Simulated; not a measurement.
## Single-point calculation, with input and output: MoTe2

System: MoTe2 (P2₁/m, 12 atoms in the cell).
Method: DFT, PBEsol, plane waves, PAW, no spin polarisation.

The structure derives from a Materials Project entry.

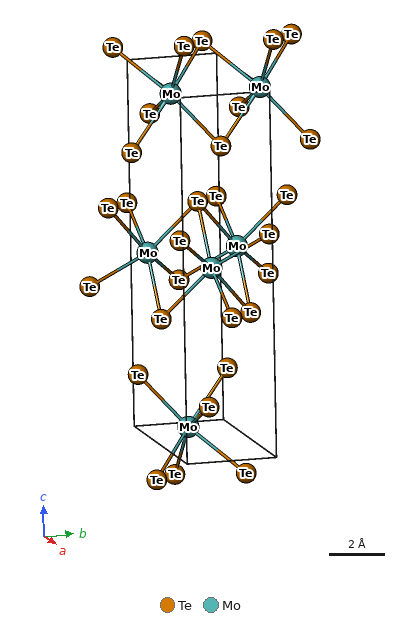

*The input geometry (ball-and-stick view of the cell of the calculation, seen slightly off an axis; bonded neighbours outside the cell are drawn too).*

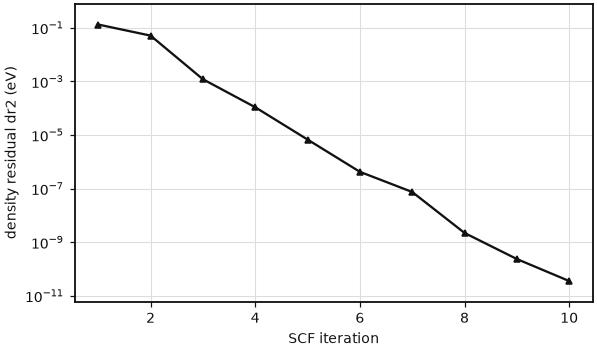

*Convergence of the self-consistent field: density residual dr2 against the SCF iteration.*

The residual falls at every step.

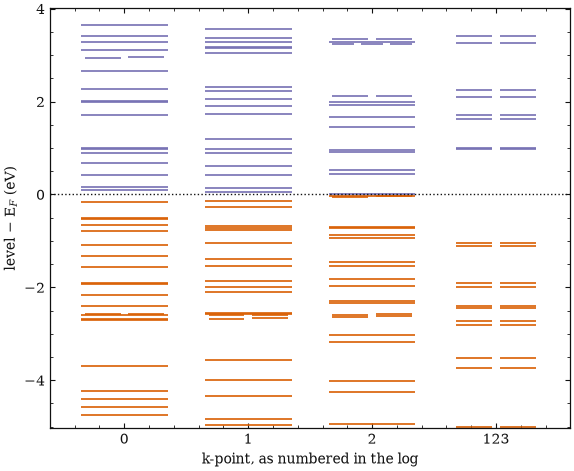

*Kohn–Sham levels near the Fermi level (dotted) at the few k-points that the log prints; levels within 0.02 eV of each other stand side by side.*

The system is metallic on the full mesh.

The input and output of the run follow.

**Input file**
```yaml
crystal:
  lattice:
    - [6.3208636238, 0.0, -0.0635406044]
    - [0.0, 3.4504870193, 0.0]
    - [-0.6955517395, 0.0, 13.6580214083]
  atoms:
    - { symbol: Te, position: [0.4145455766, 0.0, 0.8963648988] }
    - { symbol: Te, position: [0.5855293854, 0.5, 0.1036329682] }
    - { symbol: Te, position: [0.9062521054, 0.5, 0.8494218058] }
    - { symbol: Te, position: [0.0938165586, 0.0, 0.1505707325] }
    - { symbol: Te, position: [0.441466852, 0.5, 0.6501242412] }
    - { symbol: Te, position: [0.5584648485, 0.0, 0.3498834502] }
    - { symbol: Te, position: [0.9434278993, 0.0, 0.6039212416] }
    - { symbol: Te, position: [0.0564974516, 0.5, 0.3960797191] }
    - { symbol: Mo, position: [0.8186483981, 0.0, 0.9923367441] }
    - { symbol: Mo, position: [0.1814246024, 0.5, 0.0076561852] }
    - { symbol: Mo, position: [0.6798491135, 0.5, 0.4933539863] }
    - { symbol: Mo, position: [0.3200761984, 0.0, 0.506653017] }
  symmetry: { detect: false }
kpoints:
  mp_grid: { grid: [6, 10, 4] }
hamiltonian:
  xc: pbesol
scf:
  occupations: { method: gaussian, width: 0.1 }
  mixing: { algorithm: anderson, beta: 0.7 }
output:
  forces: true
  eigenvalues: true
  stress: true
accuracy: high
```

Run as:
```bash
dft run input.yaml --threads 2 --pin off --max-ram 5120MiB --backend cpu --events-out ev --progress --plain --runs-dir out
```

**Output**
```
Engine: dft, x86_64-unknown-linux-gnu
Pseudopotentials: kind: paw
Pseudopotential: Te, paw, valence charge 16, recommended cutoff 420 eV (normal), Te.paw
Pseudopotential: Mo, paw, valence charge 14, recommended cutoff 420 eV (normal), Mo.paw
Functional definition: PBEsol
  exchange = pbesol_x
  correlation = pbesol_c
Crystal: 12 atoms, lattice volume = 297.730 Å³
Basis set: ecut = 420 eV, 5827 PW (Γ), exchange–correlation on 100×54×216 points (8 copies of the dense FFT grid, shifted against one another)
Bands: 111, of which v1, the nominal top of the filled ones, is band 92 counted from 1 (91 counted from 0)
Symmetry: 1 space group operations
k-points: 124 of 240 (time reversal used)
Non-local potential: Te, projectors of the file, l = 0: 2, l = 1: 2, l = 2: 2, l = 3: 2
Non-local potential: Mo, projectors of the file, l = 0: 3, l = 1: 2, l = 2: 2, l = 3: 1
PAW form: soft (Blöchl's): semilocal exchange-correlation on the pseudo side does not see the compensation charge
PAW frozen core: Te, regenerated for the run's functional, and the local potential with it (the file was generated under x = pbe(κ = 0.804, μ = 0.2195149727645171), c = pbe(β = 0.06672455060314922))
PAW frozen core: Mo, regenerated for the run's functional, and the local potential with it (the file was generated under x = pbe(κ = 0.804, μ = 0.2195149727645171), c = pbe(β = 0.06672455060314922))
PAW one-centre angular grid: Te, 590 points (default); XC on 64 Gauss nodes
PAW one-centre angular grid: Mo, 590 points (default); XC on 64 Gauss nodes
Initial density: superposition of atomic densities (neutral atoms: chi_scale 0, normalization atom), corrected by the library's trained network
Initial wavefunctions: pseudopotential atomic-orbital guess
Functional: x = pbesol(κ = 0.804, μ = 0.12345679012345678), c = pbesol(β = 0.046)
SCF iter   1: F=—  HF=-74805.220542 eV  |F-HF|=—  |Δ(HF+E_count)|=         —  Δρ=5.86e-3  dr2=1.33e-1  ethr=1.77e-3  ⟨swp⟩=6.7  Hψ=51779  notcnv=0  defer=40
preconditioner: auto → LDOS  [metal: Δε(μ)=0.017 eV  Ē_g=7.330 eV  σ=0.100 eV  W_gap=0.10  n_scr=82 (ndim 8)  ℏωp=18.3 eV  f_vac=0.023  D(μ)=4.07/eV (n_scr^D=16)  β=0.7 kept]
SCF iter   2: F=—  HF=-74805.217157 eV  |F-HF|=—  |Δ(HF+E_count)|=   3.39e-3  Δρ=2.76e-3  dr2=5.13e-2  ethr=7.24e-5  ⟨swp⟩=2.0  Hψ=20017  notcnv=0  defer=105  κ⁻¹=1.0e0(r=1)
SCF iter   3: F=—  HF=-74805.212429 eV  |F-HF|=—  |Δ(HF+E_count)|=   4.73e-3  Δρ=8.28e-4  dr2=1.21e-3  ethr=2.79e-5  ⟨swp⟩=2.0  Hψ=15577  notcnv=0  defer=105  κ⁻¹=6.7e-2(r=2)
SCF iter   4: F=—  HF=-74805.212678 eV  |F-HF|=—  |Δ(HF+E_count)|=   2.48e-4  Δρ=1.88e-4  dr2=1.09e-4  ethr=6.58e-7  ⟨swp⟩=2.0  Hψ=16616  notcnv=0  defer=105  κ⁻¹=3.0e-3(r=3)
SCF iter   5: F=—  HF=-74805.212681 eV  |F-HF|=—  |Δ(HF+E_count)|=   3.07e-6  Δρ=3.64e-5  dr2=6.79e-6  ethr=5.91e-8  ⟨swp⟩=2.3  Hψ=22439  notcnv=0  defer=105  κ⁻¹=2.9e-4(r=4)
SCF iter   6: F=—  HF=-74805.212782 eV  |F-HF|=—  |Δ(HF+E_count)|=   1.01e-4  Δρ=1.11e-5  dr2=4.24e-7  ethr=3.69e-9  ⟨swp⟩=2.0  Hψ=23167  notcnv=0  defer=90  κ⁻¹=2.0e-5(r=5)
iter 7 met the thresholds in force, and the SCF goes on for the forces or the stress (scf.convergence.dr2_threshold)
SCF iter   7: F=-74805.212782 eV  HF=-74805.212782 eV  |F-HF|=4.79e-8  |Δ(HF+E_count)|=   3.30e-8  Δρ=4.07e-6  dr2=7.50e-8  ethr=5.43e-11  ⟨swp⟩=11.1  Hψ=63229  notcnv=0  κ⁻¹=2.5e-6(r=6)
SCF iter   8: F=—  HF=-74805.212782 eV  |F-HF|=—  |Δ(HF+E_count)|=   5.25e-9  Δρ=9.55e-7  dr2=2.22e-9  ethr=4.07e-11  ⟨swp⟩=2.0  Hψ=23211  notcnv=0  κ⁻¹=1.1e-7(r=7)
SCF iter   9: F=—  HF=-74805.212782 eV  |F-HF|=—  |Δ(HF+E_count)|=   1.08e-9  Δρ=2.72e-7  dr2=2.36e-10  ethr=1.00e-12  ⟨swp⟩=5.0  Hψ=46149  notcnv=0  κ⁻¹=2.7e-8(r=7)
SCF iter  10: F=-74805.212782 eV  HF=-74805.212782 eV  |F-HF|=1.46e-11  |Δ(HF+E_count)|=  1.46e-11  Δρ=9.60e-8  dr2=3.56e-11  ethr=1.00e-12  ⟨swp⟩=4.0  Hψ=41082  notcnv=0
SCF 1 converged in 10 iterations: F = -74805.212782 eV  dr2 = 3.56e-11
  greatest PAW one-centre occupation: 0.999 electrons in one spin orbital (limit 2), on the Mo atom at site 8 (counted from 0), in its partial waves of l = 0
SCF converged after 10 iterations
Stability not checked: this state was not tested for a lower state beside it, because the mixer in use, unlike msr1, does not test its closes by its own steps (another_mixer; see scf.mixing.algorithm and scf.lower_state_search)
Free energy (F): -74805.212782 eV
Harris-Foulkes:  -74805.212782 eV  (|F-HF|=1.46e-11)
Internal energy: -74805.192173 eV  (E = F + TS)
E sigma→0 (E₀):  -74805.202478 eV
Entropy (-TS):   -0.020608 eV (-1.717 meV/atom)
Fermi energy:    12.761213 eV
--- Per-component energies (eV) ---
  E_band       = -2289.254634
  E_kinetic    = 3223.218463
  E_local      = -14898.060050  (includes V_loc(G=0)·N_el)
  E_nonlocal   = -1879.602368
  E_hartree    = 8323.550043
  E_xc         = -1721.896453
  E_vxc        = -1754.403008  (∫ρ·V_xc dr)
  E_paw        = -49256.677303  (= ΣΔE_a)
  E_vpaw       = -3627.506574  (= ΣTr[D̂ρ^β])
  E_aug_tail   = -0.001288  (compensation charges beyond the density's cutoff)
  E_ewald      = -18599.558936
  E_core_change = 3.835719  (= ΣΔE_core)
  E_smearing   = -0.020608  (= −TS)
  E_closure    = -0.000000  (closes the sum)
  Σ components = -74805.212782   (vs F -74805.212782, Δ=0.00e0)
--- Forces (eV/Å), atoms counted from 1 ---
  atom   1  Te    -0.00151576     0.00000000    -0.00016726
  atom   2  Te     0.00147308    -0.00000000    -0.00003111
  atom   3  Te     0.00084503    -0.00000000    -0.00028043
  atom   4  Te    -0.00080544    -0.00000000     0.00032123
  atom   5  Te    -0.00016241    -0.00000000     0.00016352
  atom   6  Te     0.00008825    -0.00000000    -0.00023006
  atom   7  Te    -0.00047379     0.00000000     0.00054400
  atom   8  Te     0.00055399    -0.00000000    -0.00031180
  atom   9  Mo    -0.00017609    -0.00000000     0.00006544
  atom  10  Mo     0.00010952     0.00000000     0.00013631
  atom  11  Mo     0.00132186     0.00000000     0.00080923
  atom  12  Mo    -0.00125809    -0.00000000    -0.00101911
  max |Σ_I F_I| component: 1.60e-7 eV/Å
--- Stress (GPa, compression-positive) ---
        0.003183      -0.000000       0.001299
       -0.000000      -0.006218      -0.000000
        0.001299      -0.000000      -0.009996
  P = ⅓ Tr σ = -0.0043 GPa (-0.043 kbar)
--- Band table (eV; the first three rows and the last of 124) ---
  k-point 0: bands = ["-48.2594", "-48.2494", "-48.1947", "-48.1842", "-24.2777", "-24.2696", "-24.2607", "-24.2604", "-24.2572", "-24.2488", "-24.2385", "-24.2385", "-24.2350", "-24.2287", "-24.2219", "-24.2144", "-24.2076", "-24.2076", "-24.2019", "-24.2010", "-24.2009", "-24.1976", "-24.1952", "-24.1875", "-24.1815", "-24.1803", "-24.1799", "-24.1788", "-24.1761", "-24.1724", "-24.1593", "-24.1583", "-24.1576", "-24.1443", "-24.1333", "-24.1198", "-24.1195", "-24.1115", "-24.1037", "-24.0992", "-24.0952", "-24.0866", "-24.0791", "-24.0743", "-22.5500", "-22.5423", "-22.4440", "-22.4339", "-22.4335", "-22.4230", "-22.2708", "-22.2698", "-22.2588", "-22.2569", "-22.1063", "-22.0956", "-0.6412", "-0.2958", "0.3185", "0.8988", "1.2465", "1.4584", "1.4862", "1.7675", "6.6356", "6.8084", "6.9844", "7.4885", "8.0029", "8.1892", "8.3474", "8.5345", "9.0699", "10.0612", "10.0874", "10.1582", "10.1871", "10.1930", "10.3614", "10.6033", "10.8263", "10.8543", "11.2063", "11.4335", "11.6630", "11.9826", "12.0992", "12.2318", "12.2613", "12.6037", "12.8603", "12.9162", "13.1737", "13.4483", "13.6481", "13.7456", "13.7707", "14.4674", "14.7554", "14.7839", "15.0343", "15.4253", "15.7046", "15.7201", "15.8692", "16.0351", "16.1822", "16.4111", "17.2629", "17.4031", "17.7807"]
  k-point 1: bands = ["-48.2594", "-48.2494", "-48.1947", "-48.1842", "-24.2777", "-24.2696", "-24.2607", "-24.2604", "-24.2572", "-24.2488", "-24.2385", "-24.2385", "-24.2350", "-24.2287", "-24.2219", "-24.2144", "-24.2077", "-24.2076", "-24.2019", "-24.2011", "-24.2008", "-24.1976", "-24.1952", "-24.1876", "-24.1815", "-24.1803", "-24.1799", "-24.1788", "-24.1761", "-24.1724", "-24.1593", "-24.1583", "-24.1577", "-24.1443", "-24.1333", "-24.1198", "-24.1195", "-24.1115", "-24.1037", "-24.0992", "-24.0952", "-24.0866", "-24.0791", "-24.0743", "-22.5500", "-22.5423", "-22.4440", "-22.4339", "-22.4335", "-22.4230", "-22.2708", "-22.2698", "-22.2588", "-22.2569", "-22.1063", "-22.0956", "-0.6068", "-0.3746", "0.4308", "0.8324", "1.2523", "1.3462", "1.6047", "1.7516", "6.6718", "6.9024", "6.9380", "7.5458", "7.7902", "7.9270", "8.4271", "8.7659", "9.1922", "10.0833", "10.1004", "10.1614", "10.1712", "10.1903", "10.2134", "10.6644", "10.7635", "10.8926", "11.2116", "11.3706", "11.7195", "12.0030", "12.0325", "12.0894", "12.4985", "12.6315", "12.8126", "12.8952", "13.1806", "13.3656", "13.6600", "13.7357", "13.9479", "14.5009", "14.6732", "14.8115", "14.9852", "15.0756", "15.8076", "15.9160", "15.9399", "16.0416", "16.1367", "16.3166", "17.3109", "17.5839", "17.7664"]
  k-point 2: bands = ["-48.2594", "-48.2494", "-48.1947", "-48.1842", "-24.2777", "-24.2697", "-24.2607", "-24.2604", "-24.2572", "-24.2488", "-24.2385", "-24.2384", "-24.2350", "-24.2287", "-24.2218", "-24.2144", "-24.2077", "-24.2076", "-24.2019", "-24.2011", "-24.2008", "-24.1976", "-24.1952", "-24.1876", "-24.1815", "-24.1803", "-24.1799", "-24.1788", "-24.1761", "-24.1724", "-24.1593", "-24.1582", "-24.1577", "-24.1443", "-24.1333", "-24.1198", "-24.1195", "-24.1115", "-24.1037", "-24.0992", "-24.0952", "-24.0866", "-24.0791", "-24.0743", "-22.5500", "-22.5423", "-22.4440", "-22.4339", "-22.4335", "-22.4230", "-22.2708", "-22.2698", "-22.2588", "-22.2569", "-22.1063", "-22.0956", "-0.5197", "-0.4974", "0.6389", "0.6590", "1.2758", "1.2790", "1.6938", "1.7051", "6.7546", "6.7971", "7.2432", "7.2801", "7.7028", "7.8212", "8.5174", "8.7415", "9.5887", "9.7310", "10.1282", "10.1396", "10.1678", "10.1852", "10.4183", "10.4687", "10.7902", "10.9449", "11.2177", "11.3021", "11.8277", "11.8784", "12.0322", "12.0709", "12.7055", "12.7189", "12.7293", "12.7756", "13.1926", "13.2972", "13.6767", "13.7211", "14.2104", "14.4222", "14.6871", "14.7589", "14.8867", "14.8898", "15.9919", "16.0038", "16.0042", "16.0497", "16.1036", "16.1181", "17.4511", "17.6148", "17.7943"]
  k-point 123: bands = ["-48.2208", "-48.2208", "-48.2106", "-48.2106", "-24.2762", "-24.2762", "-24.2541", "-24.2541", "-24.2462", "-24.2462", "-24.2412", "-24.2412", "-24.2262", "-24.2262", "-24.2205", "-24.2205", "-24.2129", "-24.2129", "-24.2030", "-24.2030", "-24.1929", "-24.1929", "-24.1891", "-24.1891", "-24.1815", "-24.1814", "-24.1722", "-24.1722", "-24.1672", "-24.1672", "-24.1591", "-24.1590", "-24.1492", "-24.1492", "-24.1344", "-24.1344", "-24.1145", "-24.1145", "-24.0998", "-24.0997", "-24.0897", "-24.0897", "-24.0749", "-24.0749", "-22.5831", "-22.5830", "-22.5736", "-22.5736", "-22.3506", "-22.3506", "-22.3394", "-22.3394", "-22.1681", "-22.1681", "-22.1563", "-22.1563", "1.5836", "1.5837", "1.6747", "1.6747", "1.9414", "1.9415", "2.0007", "2.0007", "6.6287", "6.6287", "6.6974", "6.6974", "7.6396", "7.6397", "7.7558", "7.7559", "9.0184", "9.0186", "9.2326", "9.2328", "9.9596", "9.9598", "10.0380", "10.0381", "10.3134", "10.3135", "10.3582", "10.3582", "10.7697", "10.7698", "10.8551", "10.8552", "11.6419", "11.6421", "11.7237", "11.7238", "13.7405", "13.7406", "13.7650", "13.7650", "14.3791", "14.3792", "14.4647", "14.4647", "14.8619", "14.8620", "15.0048", "15.0051", "16.0326", "16.0328", "16.1749", "16.1749", "17.2166", "17.2166", "17.3760"]
```

**Results in brief**

```json
{"quantity": "outcome", "value": "converged"}
{"quantity": "space group (tolerance 0.01 Å)", "value": "P2₁/m (11)"}
{"quantity": "electrons treated", "value": "184"}
{"quantity": "free energy", "value": "−74805.2128 eV"}
{"quantity": "Fermi energy", "value": "12.761 eV"}
{"quantity": "gap on the k-point mesh", "value": "none (metallic)"}
{"quantity": "pressure", "value": "0.00 GPa"}
{"quantity": "largest force (length of the vector)", "value": "0.002 eV/Å"}
{"quantity": "hardware", "value": "2 threads of Intel Xeon (Granite Rapids), 32 GiB of memory available, shared host"}
{"quantity": "wall time", "value": "1.9 min (CPU time 3.9 min)"}
{"quantity": "peak memory", "value": "2.6 GiB"}
```

**Remarks**

Settings chosen away from the usual ones: crystal.symmetry set to {"detect": false}; scf.mixing.algorithm set to anderson; scf.mixing.beta set to 0.7; accuracy set to high; basis.ecutwfc removed.
